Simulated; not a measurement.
# Br_F (+1) in a 80-atom cell of KMgF3 (Pm-3m), part 3 of 3

Aim: the structure, spin and electronic states of Br_F in KMgF3 (Pm-3m) with charge +1. The model is a cell of 80 host atoms with 1 F taken out and 1 Br put in.

Plane-wave PAW DFT, PBE; relaxation and single points of a defect supercell at fixed charge in a uniform background.

So far. Step 2 (Relaxation, PBE): After 80 cycles the residual stands at 0.19, against 0.21 at cycle 41 and a least value of 0.041. The cap of 80 cycles in the input ended the loop.

## 4. Levels and charges at this geometry

Level of this step: plane-wave PAW DFT, PBE; single point of a charged defect supercell on the structure relaxed with PBE.

This run also reports how far each state near the gap is spread, and the spin density at the nuclei.

The input, qp1_M1.point/input.yaml:

```yaml
crystal:
  checkpoint: "../qp1_M1.relax_smeared.run"
  host: checkpoint
total_charge: 1
basis:
  ecutwfc: 420
  xc_grid: 2
hamiltonian:
  xc: pbe
kpoints:
  mp_grid: { grid: [1, 1, 1] }
magnetization:
  spin_polarized: true
  initial_magnetization: 1
  spin_locking: { lock_magnetization: hard }
scf:
  occupations: { method: fermi_dirac, width: 0.01 }
  max_iter: 80
output:
  forces: true
  eigenvalues: true
  charged_corrections:
    epsilon: 2.07
    static_epsilon: 7.24
    defect_position: [0.375, 0.625, 0.375]
  eigenstates: { localisation: true }
  populations: true
  efg: {}
checkpoint:
  read: "../qp1_M1.relax_smeared.run"
  write: "../qp1_M1.point.run"
  compress: false
  write_wavefunctions: false
  write_every: 100000
```

Started as:

```bash
dft run input.yaml --threads 4 --pin off --max-ram 6594MiB --backend cpu --events-out ev --progress --plain --runs-dir out
```

Numbers of over 12 decimals in the logs are rounded to 6 here.

The program printed:

```text
[...]
crystal.checkpoint: the structure is that of <dir>, a `relax` run, at its step 5: its result, under pbe at a charge of 1 e; 80 atoms read, 0 with a starting moment; crystal.structure_sha256 for this input is
[...]
Crystal: 80 atoms, lattice volume = 1065.921 Å³
Basis set: ecut = 420 eV, 20827 PW (Γ), exchange–correlation on 160×160×160 points (8 copies of the dense FFT grid, shifted against one another)
Bands: 400, of which v1, the nominal top of the filled ones, is band 320 counted from 1 (319 counted from 0)
Symmetry: 1 space group operations
[...]
k-points: 1
[...]
Stability of the state it starts from, as read at its close in the collinear treatment: not read negative (Ritz values of 1 − χ₀K, real part plus size of imaginary part, from 0.19 to 0.23, by its mixing steps under no symmetry); [...]
Starting moments: Σ|m| = 1 μB on 80 of 80 sites; this step starts from the density that it was given
[...]
SCF iter   1: F=—  HF=-96291.926783 eV  |F-HF|=—  |Δ(HF+E_count)|=         —  Δρ=2.05e-6 (↑4.93e-7 ↓2.05e-6)  dr2=8.55e-8  dr2_m=1.02e-8  M=1.000 μB ∫|m|=1.064 μB  β_m=0.30  ethr=4.23e-11  ⟨swp⟩=3.0  Hψ=1960  notcnv=0
[...]
SCF iter   2: F=-96291.926783 eV  HF=-96291.926783 eV  |F-HF|=4.29e-8  |Δ(HF+E_count)|=   1.21e-9  Δρ=1.09e-6 (↑4.42e-7 ↓1.09e-6)  dr2=5.83e-8  dr2_m=2.36e-9  M=1.000 μB ∫|m|=1.064 μB  ethr=1.34e-11  ⟨swp⟩=2.5  Hψ=1425  notcnv=0
SCF 1 converged in 2 iterations: F = -96291.926783 eV  dr2 = 5.83e-8
[...]
SCF converged after 2 iterations
[...]
Magnetization: 1.0000 μB (320.0000 up, 319.0000 down)
Absolute magnetization: 1.0607 μB (∫|ρ↑−ρ↓|, with the PAW one-centre terms)
[...]
Per-site moments (μB) at R_I (Å): [(-7.560305288221419e-5, 1.153979), (0.00207128, 1.092138), (-8.024353412893085e-6, 0.786876), [... 77 left out ...]
Free energy (F): -96291.926783 eV
[...]
Internal energy: -96291.912937 eV  (E = F + TS)
E sigma→0 (E₀):  -96291.919860 eV
Entropy (-TS):   -0.013846 eV (-0.173 meV/atom)
Fermi energy:    2.987700 (↑ 6.144374, ↓ 2.987700) eV
[...]
--- Forces (eV/Å), atoms counted from 1 ---
  atom   1  K     -0.00086425     0.00126413     0.00139826
  atom   2  K      0.00013187     0.00127588     0.00195582
  [... 15 atoms left out ...]
  atom  18  F      0.00130048     0.00022126    -0.00235916
  [... 5 atoms left out ...]
  atom  24  Mg     0.00128813     0.01071359     0.00406457
  [... 1 atom left out ...]
  atom  26  Br     0.00011835     0.00064763     0.00026528
  atom  27  F      0.00052312    -0.00186079    -0.00243177
  atom  28  F     -0.00140480    -0.00060791    -0.00023332
  atom  29  F      0.00095244    -0.00034408    -0.00111576
  atom  30  F     -0.00041300    -0.00051726    -0.00037470
  [... 9 atoms left out ...]
  atom  40  F     -0.00018333     0.00032146     0.00036359
  [... 26 atoms left out ...]
  atom  67  F     -0.00094340     0.00119566     0.00081154
  [... 5 atoms left out ...]
  atom  73  Mg    -0.00238298    -0.01053585    -0.00454916
  [... 7 atoms left out ...]
  max |Σ_I F_I| component: 6.64e-6 eV/Å
--- PAW observables at the nuclei: V_zz in 10²¹ V/m², potentials from the cell's mean, atoms counted from 1 ---
  [... 34 lines on atoms farther from the defect left out ...]
  atom  18  F  V_zz =    +4.308081   η = 0.7924   by run symmetry: allowed
            electrostatic potential = -736.671671 V   contact ρ = 3126.473187 e/Å³   contact ρ_s (e/Å³): all electrons +0.032759, valence +0.109192
  [... 10 lines on atoms farther from the defect left out ...]
  atom  24  Mg V_zz =    -0.644953   η = 0.0330   by run symmetry: allowed
[...]
atom  26  Br V_zz =   -23.486492   η = 0.1871   by run symmetry: allowed
[...]
atom  27  F  V_zz =    +4.324236   η = 0.7588   by run symmetry: allowed
[...]
atom  28  F  V_zz =    +4.308670   η = 0.7923   by run symmetry: allowed
[...]
atom  29  F  V_zz =    +4.355069   η = 0.7246   by run symmetry: allowed
[...]
atom  30  F  V_zz =    +4.363140   η = 0.7102   by run symmetry: allowed
[...]
atom  40  F  V_zz =    +4.363144   η = 0.7096   by run symmetry: allowed
[...]
atom  67  F  V_zz =    +4.326196   η = 0.7571   by run symmetry: allowed
[...]
atom  73  Mg V_zz =    -0.644307   η = 0.0281   by run symmetry: allowed
[...]
--- Charged-cell corrections in eV (Makov–Payne, q = +1.000 e, ε = 2.070 of the electrons, 7.240 with the ions) ---
[...]
E_corr1          = +0.983444  (monopole, q²α_M/2εL)
  F Makov-Payne    = n/a  (the rows are of the electrons' constant alone; dft place-levels tells what screens the charge)
[...]
--- Band table (eV) ---
[...]
--- Löwdin populations: 80 sites ---
  site symbol       q [e]    m [muB]
     0      K      8.1730    -0.0002
     1      K      8.1874     0.0010
  [... 15 atoms left out ...]
    17      F      7.7403     0.0491
  [... 5 atoms left out ...]
    23     Mg      8.3536    -0.0018
  [... 1 atom left out ...]
    25     Br      7.1588     0.5409
    26      F      7.7417     0.0471
    27      F      7.7403     0.0490
    28      F      7.7427     0.0458
    29      F      7.7433     0.0449
  [... 9 atoms left out ...]
    39      F      7.7433     0.0449
  [... 26 atoms left out ...]
    66      F      7.7418     0.0470
  [... 5 atoms left out ...]
    72     Mg      8.3536    -0.0018
  [... 7 atoms left out ...]
  spilling = 0.004217 (of n_electrons = 639.000000)
```

Wall time 23 s (4 threads of Arm Neoverse V2, shared host); peak memory 2.4 GiB; 88 s of CPU time.

From eigenstates.tsv, first k-point; energies on the run's zero. The participation number counts the atoms that a state is spread over, of 80; bands count from 0.

| spin | band | energy (eV) | occupation | participation | largest share on | share |
| --- | --- | --- | --- | --- | --- | --- |
| down | 314 | 2.528 | 1.00 | 16.4 | F45 | 0.07 |
| down | 315 | 2.570 | 1.00 | 27.6 | F50 | 0.05 |
| down | 316 | 2.583 | 1.00 | 28.2 | F59 | 0.05 |
| down | 317 | 2.826 | 1.00 | 7.7 | Br26 | 0.31 |
| down | 318 | 2.987 | 0.52 | 3.7 | Br26 | 0.49 |
| down | 319 | 2.989 | 0.48 | 3.6 | Br26 | 0.49 |
| down | 320 | 9.616 | 0.00 | 79.5 | F15 | 0.01 |
| down | 321 | 11.831 | 0.00 | 38.7 | F16 | 0.06 |
| down | 322 | 11.836 | 0.00 | 38.9 | F46 | 0.06 |
| down | 323 | 11.877 | 0.00 | 37.5 | F76 | 0.07 |
| down | 324 | 11.883 | 0.00 | 33.3 | F15 | 0.08 |
| up | 314 | 2.524 | 1.00 | 16.7 | F45 | 0.07 |
| up | 315 | 2.566 | 1.00 | 26.7 | F50 | 0.05 |
| up | 316 | 2.578 | 1.00 | 27.3 | F59 | 0.05 |
| up | 317 | 2.646 | 1.00 | 7.3 | Br26 | 0.30 |
| up | 318 | 2.663 | 1.00 | 6.9 | Br26 | 0.31 |
| up | 319 | 2.675 | 1.00 | 8.1 | Br26 | 0.29 |
| up | 320 | 9.611 | 0.00 | 79.5 | F15 | 0.01 |
| up | 321 | 11.822 | 0.00 | 38.7 | F16 | 0.06 |
| up | 322 | 11.827 | 0.00 | 38.8 | F46 | 0.06 |
| up | 323 | 11.863 | 0.00 | 37.4 | F6 | 0.07 |
| up | 324 | 11.877 | 0.00 | 33.4 | F15 | 0.08 |

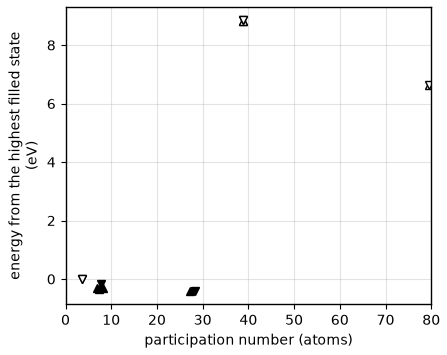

States next to the filling edge at the first k-point: energy against spread. Filled marks are occupied, open marks empty; triangles up and down are the spins.

Valence electrons by atom (Löwdin), nearest atoms first, with the excess over far atoms of the same element, which can also hold differences between inequivalent host sites (the log counts sites from 0):

| atom | distance from the centre (Å) | electrons | excess |
| --- | --- | --- | --- |
| Br26 | 0.00 | 7.159 | - |
| Mg24 | 2.43 | 8.354 | 0.025 |
| Mg73 | 2.44 | 8.354 | 0.025 |
| F28 | 2.97 | 7.740 | -0.030 |
| F29 | 2.97 | 7.743 | -0.027 |
| F27 | 2.97 | 7.742 | -0.028 |
| F18 | 2.97 | 7.740 | -0.030 |
| F67 | 2.97 | 7.742 | -0.028 |

The largest moments in the atoms' spheres: Br26 0.35, F18 0.05, F28 0.05, F27 0.05, F67 0.05, F49 0.04 μB.

Contact couplings A = (2/3) μ0 ge μB gN μN ρs / (2S h), for each element's most abundant magnetic isotope:

| atom | isotope | distance from the centre (Å) | contact spin density (e/Å³) | A (MHz) |
| --- | --- | --- | --- | --- |
| Br26 | 79Br | 0.00 | -0.289 | -48.2 |
| F18 | 19F | 2.97 | 0.0328 | 20.4 |
| F28 | 19F | 2.97 | 0.0327 | 20.4 |
| F27 | 19F | 2.97 | 0.0310 | 19.4 |
| F67 | 19F | 2.97 | 0.0309 | 19.3 |
| F49 | 19F | 2.98 | 0.0294 | 18.4 |
| F29 | 19F | 2.97 | 0.0294 | 18.3 |
| F30 | 19F | 2.98 | 0.0286 | 17.8 |
| F40 | 19F | 2.97 | 0.0286 | 17.8 |
| F16 | 19F | 5.73 | 0.00882 | 5.5 |

From the caveats of place-levels on the PBE run of this state at the zone centre alone, each cut to its opening words:

- charge +1 (1 μB): how wide its charge is, is not read beside other atoms or cores, and a band state would take no correction
- charge +1 (1 μB): its only k-point is the zone centre, where a defect's energies can be off by tenths of an eV or more
- charge +1 (1 μB): its alignment with the host at atomic sites is doubtful: the mean over the far sites moves by -0.0543 eV from their farther parts to their nearer, more than [...]
- charge +1 (1 μB): its displacements don't fall off away from the defect: farther atoms stand 0.058 Å off the host's places

## 5. Outcome

| Property | Result |
| --- | --- |
| charge | +1 |
| total moment | 1.00 μB, locked in the input |
| energy gained in the first finished relaxation of this state as set up | 4.28 eV, from the randomly displaced start |
| largest displacement from the ideal sites | 0.41 Å |
| neighbours of Br26 | Mg 2.44, Mg 2.44, F 2.97, F 2.97, F 2.97, F 2.97, F 2.97, F 2.97, F 2.97, F 2.98 Å |
| correction by place-levels, image charge and alignment (PBE) | 0.41 eV |
| move of Br26 off its site | 0.00 Å |
| states at the filling edge | filled in part |
| largest moment in an atom's sphere | 0.35 μB on Br26 |

At charge +1 the cell relaxes by 4.28 eV from its start (a figure that depends in part on that start) in its first finished relaxation; after the last one (PBE) atoms stand up to 0.41 Å from the ideal sites. place-levels (PBE) holds charge +1 at 1 μB, and puts (+1/0) at 0.54 eV above the valence top, with a gap of 6.96 eV. The energy fell by 4.276 eV from the randomly displaced start; against the sites as typed, Mg24 ends farthest off, by 0.41 Å, once the mean shift is taken out. Under PBE at the zone centre alone, some levels at the filling edge are filled in part, under a smearing of 0.01 eV. Fixed occupations did not converge here, and a width of 0.01 eV did. What this leaves open: sampling at the zone centre alone can move energies of charged and open-shell states by tenths of an eV or more in cells of this size; PBE makes the gap too small and tends to spread out bound carriers.

[Logs are printed without paths, hosts, clocks, repeated set-up lines and the standing remarks that a program may print on its own settings, such as how far it seeks lower states.]

[Hosts, paths, dates, database ids (printed as entryN), source tags and the programs' standing remarks are cut or masked in the printed files.]

[A defect's name tells the site on which it was built; relaxed atoms can leave that site.]

[For some hosts the program warned that the k-mesh of the response run may be too coarse for force constants and the static dielectric constant; such warnings are not shown here.]
